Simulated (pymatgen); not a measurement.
# RbFeCl₃: powder lines when the lattice is scaled

RbFeCl₃ in the cubic space group Pm3̄m, a = 4.930 Å (computed by DFT). Kinematic patterns for Mo Kα radiation (0.7107 Å), computed for this cell and for copies with all axes scaled by +0.5 % and +2.0 %.

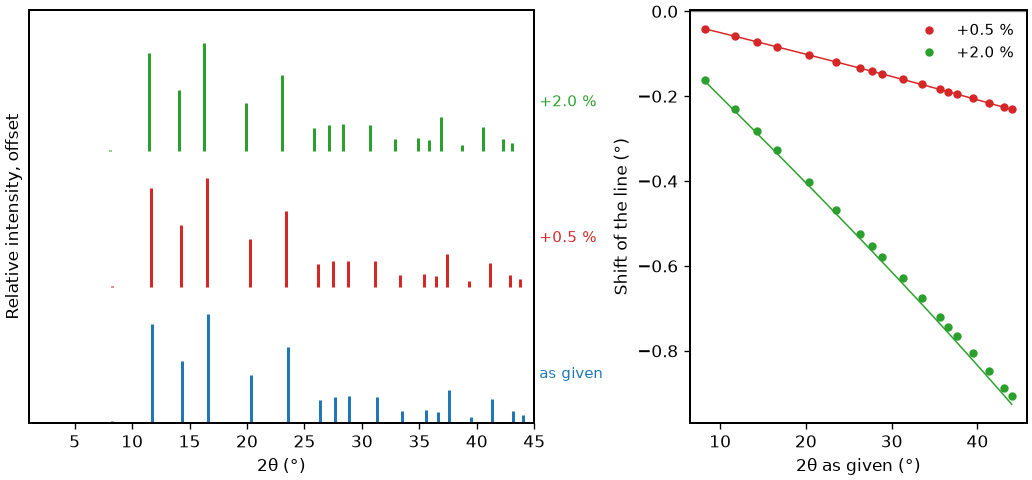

When every axis grows by 2.0 %, (100) at 8.27° moves by −0.16° and (511) at 43.99° by −0.91°. Differentiating Bragg's law gives Δ(2θ) = −2 tan θ · Δd/d (the curves on the right), so the same strain shifts lines at high angles most. That's why lattice constants are best taken from them. The run says nothing on whether this crystal structure is the stable one.

Run times and hardware (pymatgen, X-ray powder pattern, RbFeCl3): 3 runs, 1.3 s each, on 1 thread of Arm Neoverse V2, shared host.
